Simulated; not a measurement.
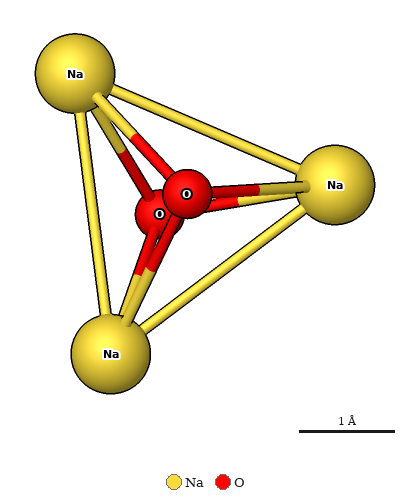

The structure as given in the input (ball-and-stick view, seen on its broad side). Sticks mark near contacts. Bond lengths as drawn: Na–Na 2.98 Å and Na–O 2.17 Å.

# Single-point calculation of Na3O2

Na3O2, multiplicity 2, computed with UKS PBE0-D4/def2-TZVP.

The geometry comes from this level: PBE-D4/def2-SVP. Figures and captions count atoms from 1; the log counts them from 0 in places.

Input file
```yaml
crystal:
  periodic: [false, false, false]
  atoms:
    - {symbol: Na, position_ang: [-1.203024, -0.689289, -1.021756]}
    - {symbol: Na, position_ang: [1.356557, 0.806471, -0.689674]}
    - {symbol: Na, position_ang: [-0.153488, -0.117198, 1.711434]}
    - {symbol: O, position_ang: [-0.667716, 1.138197, 0.017921]}
    - {symbol: O, position_ang: [0.667671, -1.138182, -0.017925]}
basis:
  gaussian: {orbitals: def2-TZVP, initial_orbitals: start.molden}
magnetization: {spin_polarized: true, initial_magnetization: 1}
hamiltonian: {xc: pbe0, dispersion: d4}
scf: {omitted_lower_state_checks: [starts]}
output: {forces: true, orbitals: {seedname: orbitals}}
```

Hardware: 4 threads of Arm Neoverse V2, 23 GiB of memory available, shared host.

Launched with:
```bash
dft run in.yaml --threads 4 --pin off --events-out ev --progress --plain --max-ram 3916MiB
```

Output
```
Functional definition: PBE0
  name "PBE0"
  cite "Adamo & Barone, J. Chem. Phys. 110, 6158 (1999) doi:10.1063/1.478522"
  cite "Perdew, Burke & Ernzerhof, Phys. Rev. Lett. 77, 3865 (1996) doi:10.1103/PhysRevLett.77.3865"
  parent pbe
  parameter a = 0.25
  parameter kappa = 0.804
  parameter beta = 0.06672455060314922
  exchange = (1 - a)*pbe_x(kappa = kappa, mu = beta*pi^2/3) + a*exact_x
  correlation = pbe_c(beta = beta)
these checks for a lower state are left out or cut short: starts
1160 factors; their error is unknown
mean field evaluation 1: about -17328.6423 eV, gradient 9.9e1 eV
mean field evaluation 2: about -17331.3876 eV, gradient 3.2e0 eV
mean field evaluation 4: about -17331.5816 eV, gradient 2.2e-1 eV
mean field evaluation 8: about -17331.5822 eV, gradient 1.3e-5 eV
mean field -17331.58218135 eV, -636.9238973964 hartree, gradient 1.3e-5 eV, S^2 0.777277; 0 other end points of the search recorded, 0 dependent functions left out
the calculation of the forces begins
reference -17331.58223984 eV, -636.9238995458 hartree; 25, 24 occupied and 133, 134 virtual orbitals, 1160 factors
Total energy: -17331.66730724 eV, -636.9270257150 hartree
Atom 0 at    -1.203024    -0.689289    -1.021756 Å, force     0.105853     0.059789     0.089605 eV/Å
Atom 1 at     1.356557     0.806471    -0.689674 Å, force    -0.118914    -0.070162     0.060222 eV/Å
Atom 2 at    -0.153488    -0.117198     1.711434 Å, force     0.013042     0.010619    -0.149643 eV/Å
Atom 3 at    -0.667716     1.138197     0.017921 Å, force     0.086054    -0.145560    -0.001886 eV/Å
Atom 4 at     0.667671    -1.138182    -0.017925 Å, force    -0.086035     0.145314     0.001701 eV/Å
Dipole moment:     0.000041     0.000014     0.000004 e Å
Checks for a lower state left out: starts
```

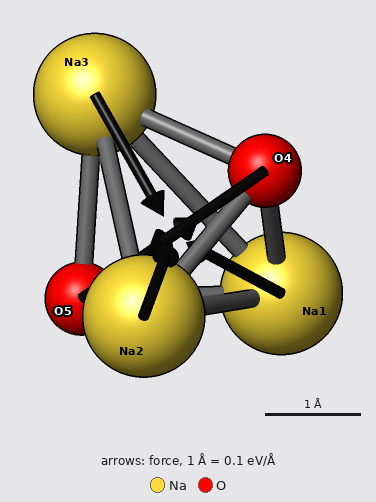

Forces on the atoms as black arrows (ball-and-stick view, seen at a tilt; atoms are numbered from 1 in the order of the input). The largest act on O4, O5 (0.17 eV/Å); all 3 Na atoms (0.15 eV/Å). The geometry is not a stationary point of this energy.

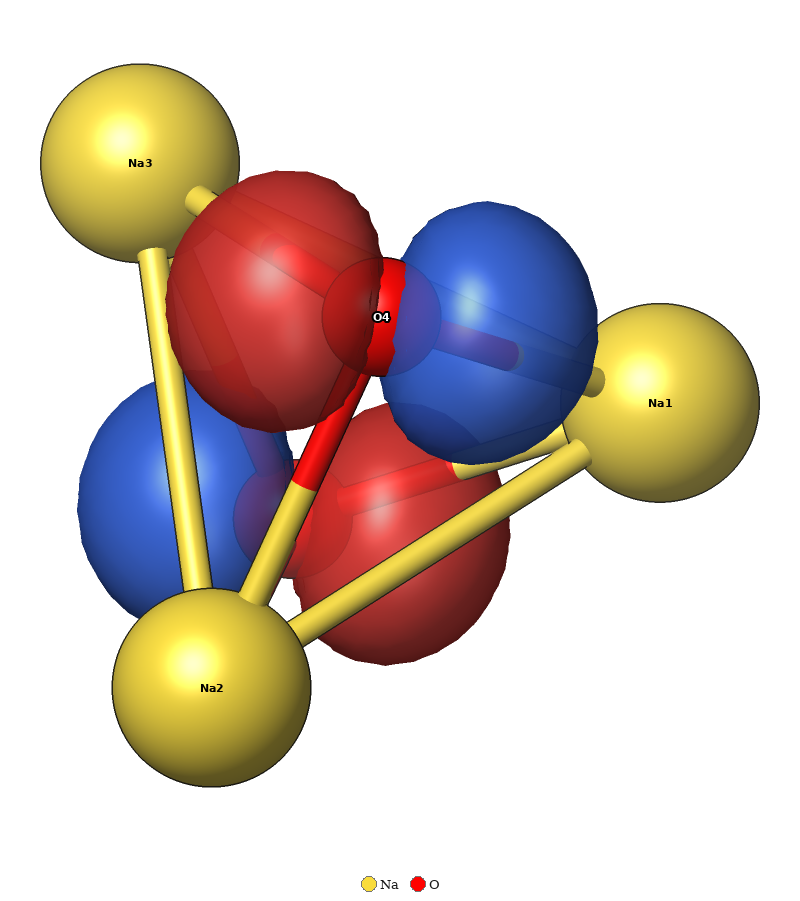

The HOMO (α) at ±0.2 Å⁻³ᐟ² (red and blue are the two phases), seen at a tilt. Its energy is −4.87 eV.

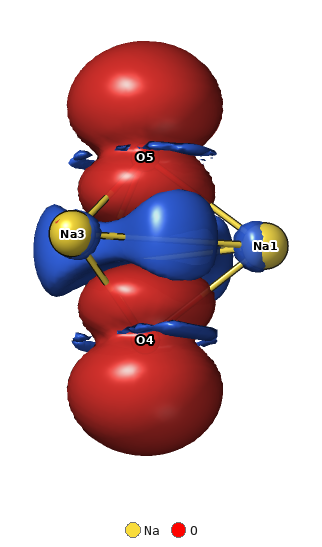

Isosurfaces of the spin density at +0.004 (red) and −0.004 e/Å³ (blue), seen from the side. The unpaired spin (1 electron) lies mostly on O4 (about 0.5) and O5 (about 0.5), in electrons by Hirshfeld's partition.

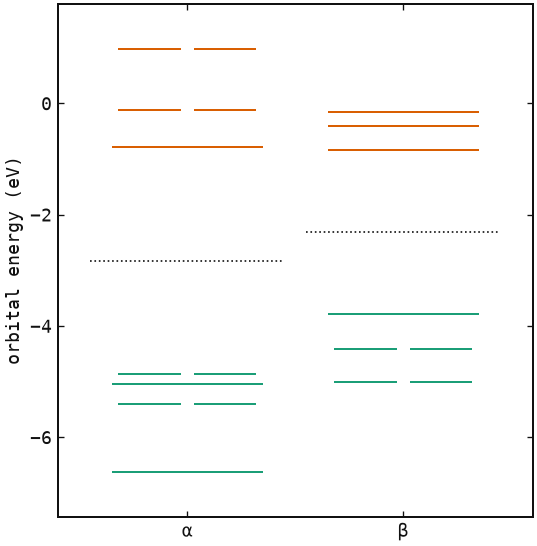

Orbital energies near the frontier for α and β spins; the dotted line parts filled from empty levels, and levels within 0.02 eV of each other stand side by side. α: highest filled −4.87 eV, lowest empty −0.78 eV, 4.09 eV apart; β: highest filled −3.79 eV, lowest empty −0.83 eV, 2.96 eV apart.

Results in brief

- outcome: converged
- total energy: −17331.6673 eV
- mean-field energy: −17331.5822 eV
- dispersion energy: −0.0851 eV
- ⟨S²⟩: 0.777
- SCF solution under orbital rotations: stable
- HOMO (either spin): −3.79 eV
- LUMO (either spin): −0.83 eV
- largest force (length of the vector): 0.169 eV/Å
- dipole moment: 0.00 D
- wall time: 3.7 s (CPU time 14 s)
- peak memory: 0.5 GiB
